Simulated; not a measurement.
# PbTe: simulated valence spectra at two photon energies

PbTe, cubic, space group Fm3̄m (No. 225), a = 6.462 Å. A PBEsol calculation by the program (a plane-wave cutoff of 420 eV and 8 × 8 × 8 k-points); the density of states was taken on 14 × 14 × 14 k-points. Each shell's density of states is weighted with its atomic cross section and its angular factor (unpolarised light, analyser at 60°) and broadened (Gaussian of 0.35 eV, Lorentzian of 0.1 eV growing by 0.05 eV per eV of depth).

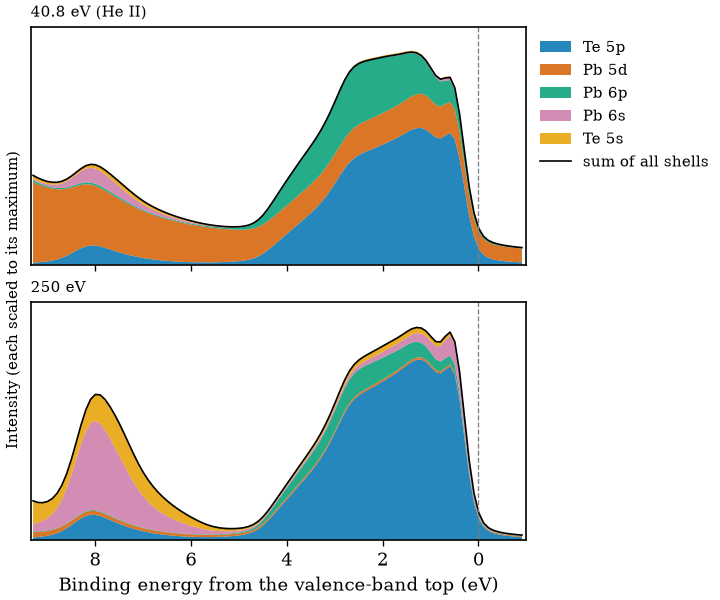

At 40.8 eV the plotted intensity is a mix of Te 5p (42 %), Pb 5d (37 %) and Pb 6p (17 %). At 250 eV the plotted intensity is mostly Te 5p (62 %) with Pb 6s (18 %) and Te 5s (10 %). The share of Te 5p grows the most on going to the higher photon energy. Between 40.8 and 250 eV the cross section per electron falls by a factor of 370 for Pb 5d and of 19 for Te 5p. Other strong lines lie outside the plot: Te 5s at 10.5 eV (with 250 eV photons) and Pb 5d at 16.6 eV. Measured levels of such inner shells lie deeper. Spin–orbit coupling, left out here, splits the Pb 5d line. With the lifetime broadening chosen here, their tails reach into the plot and count in the shares.

Measured spectra hold satellites and a background too, and their peaks are shifted by self-energy effects. Spin–orbit coupling is left out. It splits the 6p states of Pb by over 1 eV, so the real states there look different. The Pb 5d level splits in two as well.

Cost of the run (SCF, bands and DOS, PBEsol, TePb, 2 atoms, k-mesh 8×8×8, cutoff 420 eV, dense mesh 14×14×14): 6.9 s of wall time on 2 threads of Arm Neoverse V2, shared host.
